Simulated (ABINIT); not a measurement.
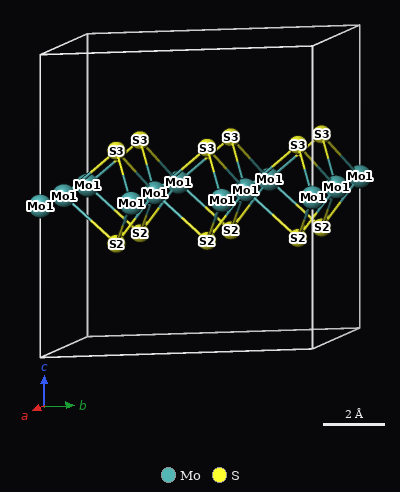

Fig. 1: The structure (ball-and-stick view of the 2 × 3 repeat of the cell, with the vacuum cut short, seen slightly off an axis; atoms are numbered from 1 in the order of the input). An atom can appear more than once, as a periodic image.

Run report: MoS₂, rpa calculation (part 1 of 4)

MoS₂ (P-6m2, 3 atoms in the cell), computed with Kohn-Sham DFT of a periodic cell, LDA, PseudoDojo NC SR LDA v0.4 stringent, RPA, no spin polarisation (ABINIT 10.8.3).

The structure derives from a Materials Project entry.

## Input
```
# Datasets
ndtset 5

# Pseudopotentials
pp_dirpath "./"
pseudos "Mo.upf, S.upf"

# Structure
acell 3*1.0 Angstrom
rprim
     3.1206658200     0.0000000000     0.0000000000
    -1.5603329100     2.7025758800     0.0000000000
     0.0000000000     0.0000000000    17.3405506600
ntypat 2
znucl 42 16
natom 3
typat 1 2 2
chkprim 0
chksymtnons 0
tolsym 1.0e-6
xred
            0.0            0.0            0.0
            1/3            2/3   0.9104366600
            1/3            2/3   0.0895633400

# Plane-wave basis
ecut 40.0
ecutsm 0.5

# k points
kptopt 1
ngkpt 6 6 1
nshiftk 1
shiftk 0.0 0.0 0.0
istwfk *1

# Exchange and correlation
ixc 7

# Bands and occupations
occopt 1

# SCF cycle
nstep 80
diemac 6.0

# Output
iomode 3
prteig 0
prtebands 0

# Dataset 1: ground state
nband1 13
tolvrs1 1.0e-12
prtden1 1
prtwf1 0

# Dataset 2: empty bands at fixed density
iscf2 -2
getden2 1
nband2 176
nbdbuf2 16
tolwfr2 1.0e-12
nstep2 120
prtden2 0

# Dataset 3: screening
optdriver3 3
getwfk3 2
nband3 74
ecuteps3 2.4
ecutwfn3 24.0
inclvkb3 2
gwcalctyp3 1
gwrpacorr3 1
nfreqim3 6

# Dataset 4: screening
optdriver4 3
getwfk4 2
nband4 114
ecuteps4 3.2
ecutwfn4 24.0
inclvkb4 2
gwcalctyp4 1
gwrpacorr4 1
nfreqim4 6

# Dataset 5: screening
optdriver5 3
getwfk5 2
nband5 160
ecuteps5 4.0
ecutwfn5 24.0
inclvkb5 2
gwcalctyp5 1
gwrpacorr5 1
nfreqim5 6
```

Launched with:
```bash
mpirun --bind-to none -np 4 abinit run.abi > log 2>&1
```

## What the program printed
```
.Version 10.8.3 of ABINIT
 DATASET    1 : space group P-6 m 2 (#187); Bravais hP (primitive hexag.)
================================================================================
 Values of the parameters that define the memory need for DATASET  1.
     intxc =       0    ionmov =       0      iscf =       7    lmnmax =       6
     lnmax =       6     mgfft =     192  mpssoang =       3    mqgrid =    9330
     natom =       3  nloc_mem =       1    nspden =       1   nspinor =       1
    nsppol =       1      nsym =      12    n1xccc =    2501    ntypat =       2
    occopt =       1   xclevel =       1
       mpw =       11991          nfft =      248832          nkpt =           7
================================================================================
================================================================================

 DATASET    2 : space group P-6 m 2 (#187); Bravais hP (primitive hexag.)
================================================================================
 Values of the parameters that define the memory need for DATASET  2.
     intxc =       0    ionmov =       0      iscf =      -2    lmnmax =       6
     lnmax =       6     mgfft =     192  mpssoang =       3    mqgrid =    9330
     natom =       3  nloc_mem =       1    nspden =       1   nspinor =       1
    nsppol =       1      nsym =      12    n1xccc =    2501    ntypat =       2
    occopt =       1   xclevel =       1
       mpw =       11991          nfft =      248832          nkpt =           7
================================================================================
================================================================================

 DATASET    3 : space group P-6 m 2 (#187); Bravais hP (primitive hexag.)
================================================================================
 Values of the parameters that define the memory need for DATASET  3.
     intxc =       0    ionmov =       0      iscf =       7    lmnmax =       6
     lnmax =       6     mgfft =     150  mpssoang =       3    mqgrid =    7227
     natom =       3  nloc_mem =       1    nspden =       1   nspinor =       1
    nsppol =       1      nsym =      12    n1xccc =    2501    ntypat =       2
    occopt =       1   xclevel =       1
       mpw =        5593          nfft =      109350          nkpt =           7
================================================================================
================================================================================

 DATASET    4 : space group P-6 m 2 (#187); Bravais hP (primitive hexag.)
================================================================================
 Values of the parameters that define the memory need for DATASET  4.
     intxc =       0    ionmov =       0      iscf =       7    lmnmax =       6
     lnmax =       6     mgfft =     150  mpssoang =       3    mqgrid =    7227
     natom =       3  nloc_mem =       1    nspden =       1   nspinor =       1
    nsppol =       1      nsym =      12    n1xccc =    2501    ntypat =       2
    occopt =       1   xclevel =       1
       mpw =        5593          nfft =      109350          nkpt =           7
================================================================================
================================================================================

 DATASET    5 : space group P-6 m 2 (#187); Bravais hP (primitive hexag.)
================================================================================
 Values of the parameters that define the memory need for DATASET  5.
     intxc =       0    ionmov =       0      iscf =       7    lmnmax =       6
     lnmax =       6     mgfft =     150  mpssoang =       3    mqgrid =    7227
     natom =       3  nloc_mem =       1    nspden =       1   nspinor =       1
    nsppol =       1      nsym =      12    n1xccc =    2501    ntypat =       2
    occopt =       1   xclevel =       1
       mpw =        5593          nfft =      109350          nkpt =           7
================================================================================
================================================================================

--------------------------------------------------------------------------------
------------- Echo of variables that govern the present computation ------------
--------------------------------------------------------------------------------
 -outvars: echo values of preprocessed input variables --------
            acell      1.8897261259E+00  1.8897261259E+00  1.8897261259E+00 Bohr
              amu      9.59400000E+01  3.20660000E+01
          chkprim           0
      chksymtnons           0
           diemac      6.00000000E+00
             ecut1     4.00000000E+01 Hartree
             ecut2     4.00000000E+01 Hartree
             ecut3     2.40000000E+01 Hartree
             ecut4     2.40000000E+01 Hartree
             ecut5     2.40000000E+01 Hartree
          ecuteps1     0.00000000E+00 Hartree
          ecuteps2     0.00000000E+00 Hartree
          ecuteps3     2.40000000E+00 Hartree
          ecuteps4     3.20000000E+00 Hartree
          ecuteps5     4.00000000E+00 Hartree
           ecutsm      5.00000000E-01 Hartree
          ecutwfn1     0.00000000E+00 Hartree
          ecutwfn2     0.00000000E+00 Hartree
          ecutwfn3     2.40000000E+01 Hartree
          ecutwfn4     2.40000000E+01 Hartree
          ecutwfn5     2.40000000E+01 Hartree
           getden1          0
           getden2          1
           getden3          0
           getden4          0
           getden5          0
           getwfk1          0
           getwfk2          0
           getwfk3          2
           getwfk4          2
           getwfk5          2
        gwcalctyp1          0
        gwcalctyp2          0
        gwcalctyp3          1
        gwcalctyp4          1
        gwcalctyp5          1
        gwrpacorr1          0
        gwrpacorr2          0
        gwrpacorr3          1
        gwrpacorr4          1
        gwrpacorr5          1
             iscf1          7
             iscf2         -2
             iscf3          7
             iscf4          7
             iscf5          7
              ixc           7
           jdtset        1    2    3    4    5
         kptrlatt        6    0    0      0    6    0      0    0    1
          kptrlen      3.53832224E+01
            natom           3
            nband1         13
            nband2        176
            nband3         74
            nband4        114
            nband5        160
           nbdbuf1          0
           nbdbuf2         16
           nbdbuf3          0
           nbdbuf4          0
           nbdbuf5          0
           ndtset           5
          nfreqim1         -1
          nfreqim2         -1
          nfreqim3          6
          nfreqim4          6
          nfreqim5          6
            ngfft1         36      36     192
            ngfft2         36      36     192
            ngfft3         27      27     150
            ngfft4         27      27     150
            ngfft5         27      27     150
             nkpt           7
           npweps1          0
           npweps2          0
           npweps3        167
           npweps4        297
           npweps5        395
            nstep1         80
            nstep2        120
            nstep3         80
            nstep4         80
            nstep5         80
             nsym          12
           ntypat           2
        optdriver1          0
        optdriver2          0
        optdriver3          3
        optdriver4          3
        optdriver5          3
           prtden1          1
           prtden2          0
           prtden3          1
           prtden4          1
           prtden5          1
        prtebands           0
           prteig           0
            prtwf1          0
            prtwf2          1
            prtwf3          1
            prtwf4          1
            prtwf5          1
            rprim      3.1206658200E+00  0.0000000000E+00  0.0000000000E+00
                      -1.5603329100E+00  2.7025758800E+00  0.0000000000E+00
                       0.0000000000E+00  0.0000000000E+00  1.7340550660E+01
          spgroup         187
           tolsym      1.00000000E-06
           tolvrs1     1.00000000E-12
           tolvrs2     0.00000000E+00
           tolvrs3     0.00000000E+00
           tolvrs4     0.00000000E+00
           tolvrs5     0.00000000E+00
           tolwfr1     0.00000000E+00
           tolwfr2     1.00000000E-12
           tolwfr3     0.00000000E+00
           tolwfr4     0.00000000E+00
           tolwfr5     0.00000000E+00
            typat      1  2  2
           xangst      0.0000000000E+00  0.0000000000E+00  0.0000000000E+00
                       1.4550716276E-17  1.8017172533E+00  1.5787473025E+01
                       1.4550716276E-17  1.8017172533E+00  1.5530776345E+00
            xcart      0.0000000000E+00  0.0000000000E+00  0.0000000000E+00
                       2.7496868697E-17  3.4047521651E+00  2.9834000238E+01
                       2.7496868697E-17  3.4047521651E+00  2.9348913816E+00
             xred      0.0000000000E+00  0.0000000000E+00  0.0000000000E+00
                       3.3333333333E-01  6.6666666667E-01  9.1043666000E-01
                       3.3333333333E-01  6.6666666667E-01  8.9563340000E-02
            znucl       42.00000   16.00000

================================================================================

 chkinp: Checking input parameters for consistency, jdtset=   1.

 chkinp: Checking input parameters for consistency, jdtset=   2.

 chkinp: Checking input parameters for consistency, jdtset=   3.

 chkinp: Checking input parameters for consistency, jdtset=   4.

 chkinp: Checking input parameters for consistency, jdtset=   5.

================================================================================
== DATASET  1 ==================================================================

--- !DatasetInfo
iteration_state: {dtset: 1, }
dimensions: {natom: 3, nkpt: 7, mband: 13, nsppol: 1, nspinor: 1, nspden: 1, mpw: 11991, }
cutoff_energies: {ecut:  40.0, pawecutdg:  -1.0, }
electrons: {nelect:   2.60000000E+01, charge:   0.00000000E+00, occopt:   1.00000000E+00, tsmear:   1.00000000E-02, }
meta: {optdriver: 0, ionmov: 0, optcell: 0, iscf: 7, paral_kgb: 0, }
...

 Exchange-correlation functional for the present dataset will be:
  LDA: Perdew-Wang 92 LSD fit to Ceperley-Alder data - ixc=7
  J.P.Perdew and Y.Wang, PRB 45, 13244 (1992)

 Real(R)+Recip(G) space primitive vectors, cartesian coordinates (Bohr,Bohr^-1):
 R(1)=  5.8972037  0.0000000  0.0000000  G(1)=  0.1695719  0.0979024  0.0000000
 R(2)= -2.9486019  5.1071282  0.0000000  G(2)=  0.0000000  0.1958048  0.0000000
 R(3)=  0.0000000  0.0000000 32.7688916  G(3)=  0.0000000  0.0000000  0.0305167
 Unit cell volume ucvol=  9.8692613E+02 bohr^3
 Angles (23,13,12)=  9.00000000E+01  9.00000000E+01  1.20000000E+02 degrees

 getcut: wavevector=  0.0000  0.0000  0.0000  ngfft=  36  36 192
         ecut(hartree)=     40.000   => boxcut(ratio)=   2.05800

--- Pseudopotential description ------------------------------------------------
- pspini: atom type   1  psp file is ./Mo.upf
  42.00000  14.00000  180309                  znucl, zion, pspdat
12 -1012 2 -1 1602                            pspcod,pspxc,lmax,lloc,mmax
     nproj     2     2     2

- pspini: atom type   2  psp file is ./S.upf
  16.00000   6.00000  180309                  znucl, zion, pspdat
12 -1012 2 -1 1132                            pspcod,pspxc,lmax,lloc,mmax
     nproj     2     2     2

   8.62314590E+02                                ecore*ucvol(ha*bohr**3)
--------------------------------------------------------------------------------

================================================================================

--- !BeginCycle
iteration_state: {dtset: 1, }
solver: {iscf: 7, nstep: 80, nline: 4, wfoptalg: 0, }
tolerances: {tolvrs: 1.00E-12, }
...

     iter   Etot(hartree)      deltaE(h)  residm     vres2
 ETOT  1  -91.982856546494    -9.198E+01 5.869E-02 7.242E+03
 ETOT  2  -88.656066032598     3.327E+00 2.557E-02 8.658E+04
 ETOT  3  -92.493812678701    -3.838E+00 8.621E-02 2.353E+03
 ETOT  4  -92.571487981455    -7.768E-02 5.028E-03 8.278E+02
 ETOT  5  -92.583271681115    -1.178E-02 3.053E-04 3.341E+02
 ETOT  6  -92.586968615157    -3.697E-03 9.039E-05 2.460E+02
 ETOT  7  -92.590764260923    -3.796E-03 1.691E-05 3.316E+01
 ETOT  8  -92.591504308912    -7.400E-04 5.536E-06 1.141E+01
 ETOT  9  -92.591670076055    -1.658E-04 9.790E-07 4.413E-01
 ETOT 10  -92.591677549735    -7.474E-06 1.822E-07 1.781E-01
 ETOT 11  -92.591681757652    -4.208E-06 3.665E-08 1.432E-02
 ETOT 12  -92.591682911240    -1.154E-06 1.080E-08 5.361E-03
 ETOT 13  -92.591683082970    -1.717E-07 9.253E-09 8.999E-04
 ETOT 14  -92.591683111701    -2.873E-08 1.507E-09 1.660E-05
 ETOT 15  -92.591683114223    -2.523E-09 6.507E-10 3.521E-06
 ETOT 16  -92.591683114455    -2.320E-10 1.135E-10 3.126E-08
 ETOT 17  -92.591683114427     2.777E-11 6.300E-11 1.579E-07
 ETOT 18  -92.591683114432    -4.647E-12 1.134E-11 4.390E-09
 ETOT 19  -92.591683114481    -4.928E-11 7.297E-12 1.051E-09
 ETOT 20  -92.591683114440     4.097E-11 1.235E-12 1.093E-10
 ETOT 21  -92.591683114489    -4.837E-11 8.084E-13 1.740E-11
 ETOT 22  -92.591683114471     1.802E-11 1.387E-13 2.966E-11
 ETOT 23  -92.591683114492    -2.107E-11 9.020E-14 6.301E-13

 At SCF step   23       vres2   =  6.30E-13 < tolvrs=  1.00E-12 =>converged.

 Cartesian components of stress tensor (hartree/bohr^3)
  sigma(1 1)=  5.93387661E-08  sigma(3 2)=  0.00000000E+00
  sigma(2 2)=  5.93366968E-08  sigma(3 1)=  0.00000000E+00
  sigma(3 3)= -4.24695320E-07  sigma(2 1)=  0.00000000E+00
```

Timing: the ABINIT run behind this (3 atoms in its input) needed 6.3 min on 4 MPI ranks of Arm Neoverse V2. The host was shared, so the time is rough.
